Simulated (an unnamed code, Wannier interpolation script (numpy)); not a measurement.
# Strain and the Hall conductivities of LuN, part 2 of 2

Aim: follow the Hall conductivities of LuN as the cell is strained.

unnamed code; PBE, plane waves, spinors with spin–orbit coupling; Wannier interpolation.

So far. Step 7 (Berry-phase sums): The model follows the run's bands within 1.5 eV of the Fermi energy to 47 meV r.m.s. and 150 meV at worst, inside the 50 and 400 meV that were set as limits. Step 7 (Berry-phase sums): On the meshes from coarse to fine the spin Hall component z:xy at 300 K reads -14, -14 and -14 (hbar/e) S/cm. The value is small.

**8. The state with spin–orbit coupling, the unnamed code**

Level of this step: PBE plane-wave DFT on spinors with spin-orbit coupling, PAW potentials (unnamed code).

The cell is changed (axial strain +0.040, counted from the unstrained cell), and the chain is run anew.

The cell differs from the one that the last finished run ended in (a 3.339 → 3.406 Å, b 3.339 → 3.406 Å, c 3.440 → 3.305 Å, α 59.0 → 61.0°, β 59.0 → 61.0°, γ 62.0 → 58.0°).

input.yaml reads:

```yaml
crystal:
  lattice:
    - [0.0, 2.33672375, 2.47832]
    - [2.33672375, 0.0, 2.47832]
    - [2.33672375, 2.33672375, 0.0]
  atoms:
    - { symbol: Lu, position: [0.0, 0.0, 0.0] }
    - { symbol: "N", position: [0.5, 0.5, 0.5] }
kpoints:
  mp_grid: { grid: [8, 8, 8] }
  band_path:
    path:
      - [0.0, 0.0, 0.0]
      - [0.0, 0.5, 0.5]
      - [0.25, 0.75, 0.5]
      - [0.0, 0.5, 0.0]
      - [0.0, 0.0, 0.0]
      - [0.5, 0.5, 0.0]
    npoints: 15
scf:
  occupations: { method: fermi_dirac, width: 0.05 }
  n_extra_bands: 14
  max_iter: 120
hamiltonian:
  xc: pbe
magnetization:
  noncollinear: true
  spin_orbit: true
output:
  write_bands: true
  eigenvalues: true
checkpoint:
  write: ck
```

Started as:

```bash
$ dft run input.yaml --threads 4 --pin off --max-ram 9216MiB --backend cpu --events-out ev --progress --plain --runs-dir out
```

Numbers of over 12 decimals in the logs are rounded to 6 here.

What it wrote:

```text
[...]
Crystal: 2 atoms, lattice volume = 27.065 Å³
Basis set: ecut = 420 eV, 541 PW (Γ)
Bands: 44, of which v1, the nominal top of the filled ones, is band 30 counted from 1 (29 counted from 0)
Symmetry: 16 space group operations + 16 with time reversal
[...]
k-points: 59 of 512
Projection manifold: j_resolved (fully-relativistic pseudo-atomic orbitals)
[...]
k-point 0: bands = [... 26 lower, 16.7923, 16.7923, 16.8159, 16.8159, 19.4772, 19.4772, 19.6088, 19.6088, ... 10 higher]
  k-point 1: bands = [... 26 lower, 16.1013, 16.1013, 16.2388, 16.2388, 19.8224, 19.8224, 20.2117, 20.2117, ... 10 higher]
  k-point 2: bands = [... 26 lower, 15.0971, 15.0971, 15.2472, 15.2472, 20.3591, 20.3591, 21.3461, 21.3461, ... 10 higher]
  k-point 58: bands = [... 26 lower, 16.2121, 16.2121, 16.2969, 16.2969, 16.7144, 16.7144, 24.1293, 24.1293, ... 10 higher]
[key lines of the parts left out:]
SCF converged after 9 iterations
Magnetization: |M| = 0.0000 μB,  M = (+0.0000, +0.0000, +0.0000) μB
Free energy (F): -15137.044447 eV
Fermi energy:    16.678490 eV
```

It took 4.6 s on 4 threads of Intel Xeon Platinum 8488C (Sapphire Rapids), shared host; peak memory 0.64 GiB.

Read from the output:

| Item | Value |
| --- | --- |
| Fermi energy | 16.68 eV |

The run, held to time reversal, converged; its Fermi energy lies at 16.68 eV on this program's zero.

**9. Overlaps and projections**

The Wannier step is made anew for this run.

Trial orbitals: Lu 6s, Lu 5d, Lu 4f, N 2s and N 2p (34 spinor functions). The windows are counted from the Fermi energy of the run before: outer to 17.5 eV above it, frozen to 3.0 eV.

input.yaml, the sections that differ from step 8:

```yaml
kpoints:
  mp_grid: { grid: [8, 8, 8] }
checkpoint:
  read: ck
output:
  wannier:
    kmesh: [5, 5, 5]
    projections:
      - { species: Lu, l: s, shell: 6 }
      - { species: Lu, l: d, shell: 5 }
      - { species: Lu, l: f, shell: 4 }
      - { species: "N", l: s, shell: 2 }
      - { species: "N", l: p, shell: 2 }
    seedname: w
    disentanglement: { window: [2.5, 34.17], frozen_window: [2.5, 19.68] }
# crystal, scf, hamiltonian, magnetization: as in step 8
```

What it wrote:

```text
[...]
Crystal: 2 atoms, lattice volume = 27.065 Å³
Basis set: ecut = 420 eV, 541 PW (Γ)
Bands: 44, of which v1, the nominal top of the filled ones, is band 30 counted from 1 (29 counted from 0)
Symmetry: 16 space group operations + 16 with time reversal
[...]
k-points: 59 of 512
Projection manifold: j_resolved (fully-relativistic pseudo-atomic orbitals)
[...]
k-point 0: bands = [... 26 lower, 16.7922, 16.7922, 16.8158, 16.8158, 19.4773, 19.4773, 19.6088, 19.6088, ... 10 higher]
  k-point 1: bands = [... 26 lower, 16.1013, 16.1013, 16.2387, 16.2387, 19.8224, 19.8224, 20.2117, 20.2117, ... 10 higher]
  k-point 2: bands = [... 26 lower, 15.0970, 15.0970, 15.2472, 15.2472, 20.3591, 20.3591, 21.3462, 21.3462, ... 10 higher]
  k-point 58: bands = [... 26 lower, 16.2121, 16.2121, 16.2968, 16.2968, 16.7145, 16.7145, 24.1293, 24.1293, ... 10 higher]
[key lines of the parts left out:]
SCF converged after 2 iterations
Magnetization: |M| = 0.0000 μB,  M = (+0.0000, +0.0000, +0.0000) μB
Free energy (F): -15137.044447 eV
Fermi energy:    16.678463 eV
```

The job ended after 6.9 s (4 threads; peak memory 0.76 GiB).

The run wrote the overlaps, projections and energies for the next step.

**10. Interpolation on dense meshes**

The script again builds its own model from the overlaps and sums it.

berry.in reads:

```
seed = w
model = projections
fermi_energy = 16.67849
temperature = 300
threads = 4
electrons = 22
meshes = 20 20 20  45 45 45  65 65 65
reduce_mesh = true
outer_window = 2.5 32.55
frozen_window = 2.5 19.68
subspace_iterations = 15
spread_steps = 150
start = atomic
broadening = 0.1
bands_file = bands.tsv
path = 0 0 0  -0 0.5 0.5  0.25 0.75 0.5  -0 0.5 -0  0 0 0  0.5 0.5 0
check_window = 1.5
```

Started as:

```bash
$ python berry.py berry.in
```

What it wrote:

```text
Wannier interpolation of Berry-phase quantities

 bands 48, functions 34, k-points 125 (5 5 5), neighbours 10
 states in the outer window: 36 to 38; frozen: 22 to 26
 subspace: Omega_I = 26.8664 A^2 after 15 iterations; least singular value of the projections 2.43e-01; spread descent 29 steps; share on the trial orbitals 0.9949
 total spread 31.3846 A^2
   n      centre (A)                     spread (A^2)
   1    0.0000    0.0000    0.0000     2.6783
   2    0.0000    0.0000    0.0000     2.6783
   3    0.0000    0.0000    0.0000     1.4481
   4    0.0000    0.0000    0.0000     1.4481
   5    0.0000    0.0000    0.0000     1.7571
   6    0.0000    0.0000    0.0000     1.7571
[...]
sums are averaged over 32 operations of the point group (16 with time reversal)
 Fermi level of the model for 22 electrons at 300 K: 16.7489 eV (+70 meV from the typed one)

 bands on the path within 1.5 eV of the Fermi level: miss against the run's own, r.m.s. 40.3 meV, largest 133 meV (516 levels)
 model ready after 13 s

 anomalous Hall conductivity at the Fermi level (S/cm)
   mesh            T = 0: yz          zx          xy    |  T: yz          zx          xy       seconds   points summed
   20   20   20          0.0         0.0         0.0  |         0.0         0.0         0.0       5.5      8000
   45   45   45          0.0         0.0         0.0  |         0.0         0.0         0.0       6.2      9375
   65   65   65          0.0         0.0         0.0  |         0.0         0.0         0.0      16.3     24500
 mesh 20 20 20: spin Hall z:xy x:yz y:zx      48.4     -12.9     -14.3; orbital   -1619.0   -1358.4   -1325.4; Nernst   0.000   0.000   0.000
 mesh 45 45 45: spin Hall z:xy x:yz y:zx      36.7     -13.3     -14.6; orbital   -1612.1   -1357.6   -1322.3; Nernst   0.000   0.000   0.000
 mesh 65 65 65: spin Hall z:xy x:yz y:zx      34.3     -13.2     -14.6; orbital   -1612.4   -1359.2   -1324.3; Nernst   0.000   0.000   0.000
 largest part removed by the averaging on the shifted mesh 20 20 20 (noise of model and mesh): ahc 0, shc 1, ohc 75

 at the Fermi level, T = 300 K: states below 22.000, density of states 0.061 /eV a cell
[...]
plasma energies xx yy zz (eV):    0.888    0.888    0.722
[...]
spin Hall conductivity ((hbar/e) S/cm); rows current, columns field
   x         0.0        0.0        0.0
             0.0        0.0      -13.2
             0.0       14.6        0.0
   y         0.0        0.0       13.2
             0.0        0.0        0.0
           -14.6        0.0        0.0
   z         0.0       34.3        0.0
           -34.3        0.0        0.0
             0.0        0.0        0.0
 orbital (atom-centred) Hall conductivity ((hbar/e) S/cm); rows current, columns field
   x         0.0        0.0        0.0
             0.0        0.0    -1359.2
             0.0     1324.3        0.0
   y         0.0        0.0     1359.2
             0.0        0.0        0.0
         -1324.3        0.0        0.0
   z         0.0    -1612.4        0.0
          1612.4        0.0        0.0
             0.0        0.0        0.0
[...]
done after 41 s
```

Run time: 42 s. Hardware: 4 threads; peak memory 0.43 GiB; 2.3 min of CPU time.

Counting electrons on the dense mesh moves the Fermi energy by +70 meV from the typed one; the mesh and smearing of the self-consistent run and the miss of the model all enter. All sums of the script use the moved value.

The model follows the run's bands within 1.5 eV of the Fermi energy to 40 meV r.m.s. and 133 meV at worst, inside the 50 and 400 meV that were set as limits.

On the meshes from coarse to fine the spin Hall component z:xy at 300 K reads 48, 37 and 34 (hbar/e) S/cm. The last step changes it by about 7 %.

**11. The runs together**

| run | spin Hall conductivity ((hbar/e) S/cm) | miss along the path near the Fermi energy, r.m.s. (eV) | core-minutes |
| --- | --- | --- | --- |
| unstrained | -2 | 0.0123 | 4.0 |
| axial strain -0.040 | -14 | 0.0474 | 3.7 |
| axial strain +0.040 | 34 | 0.0403 | 3.5 |

The runs together, line z:xy. The spin Hall conductivity, z:xy by shift of the Fermi energy, zero at the neutral filling; values in (hbar/e) S/cm:

| shift of the Fermi energy (eV) | unstrained | axial strain -0.040 | axial strain +0.040 |
| --- | --- | --- | --- |
| -1.4 | -31.0 | -7.20 | -16.9 |
| -1.2 | -24.2 | -45.7 | 23.3 |
| -1.0 | -30.5 | -75.2 | 38.4 |
| -0.8 | -120 | 12.4 | -12.8 |
| -0.6 | 20.8 | 4.00 | -153 |
| -0.4 | 31 | -1 | 70.3 |
| -0.2 | 12.7 | -4.1 | 60.4 |
| 0.0 | -1.60 | -14.1 | 34.3 |
| 0.2 | -17.1 | -16.6 | -16.9 |
| 0.4 | -18.7 | -17.5 | -19.3 |
| 0.6 | -19.3 | -17.6 | -20 |
| 0.8 | -19.3 | -17.4 | -20 |
| 1.0 | -19.3 | -17.3 | -19.9 |
| 1.2 | -19.3 | -17.3 | -19.7 |
| 1.4 | -19.4 | -17.4 | -19.7 |

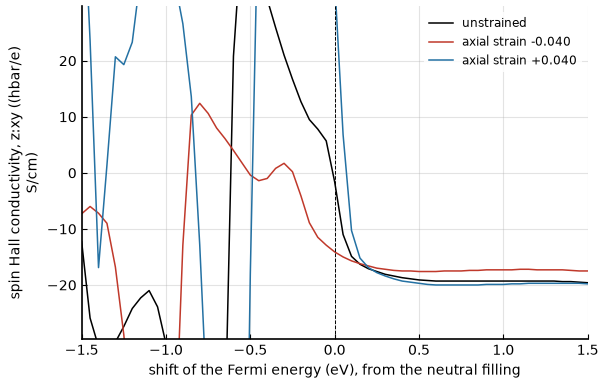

Spin Hall conductivity, z:xy against shift of the Fermi energy.

The three components z:xy, x:yz and y:zx, in (ħ/e) S/cm:

| run | z:xy | x:yz | y:zx |
| --- | --- | --- | --- |
| unstrained | -2 | -2 | -2 |
| axial strain -0.040 | -14 | -12 | -13 |
| axial strain +0.040 | 34 | -13 | -15 |

**12. What came out**

| Item | Value |
| --- | --- |
| spin Hall conductivity z:xy, unstrained | -2 (hbar/e) S/cm |
| spin Hall conductivity z:xy, axial strain -0.040 | -14 (hbar/e) S/cm |
| spin Hall conductivity z:xy, axial strain +0.040 | 34 (hbar/e) S/cm |

**Reading.** The component that moves most, z:xy, spans -14 to 34 (ħ/e) S/cm over the 3 runs whose values stand. Atoms moved with the cell and were not relaxed. Axial strain changes the main axis by the stated share at fixed volume. Only the intrinsic part is computed; wherever there are carriers, scattering adds side-jump and skew parts of either sign.

[Logs and program files are shortened in this print: banners, set-up blocks, solver, clock and traceback lines can be left out without a mark of their own.]

[Logs are printed without paths, hosts, clocks, repeated set-up lines and the standing remarks that a program may print on its own settings, such as how far it seeks lower states.]

[Hosts, paths, dates, database ids (printed as entryN), source tags and the programs' standing remarks are cut or masked in the printed files.]

[Where a cell is said to come from a database of computed structures, the database is the Materials Project.]

[Lattice constants of own cells that a recipe calls measured were typed without a cited source.]
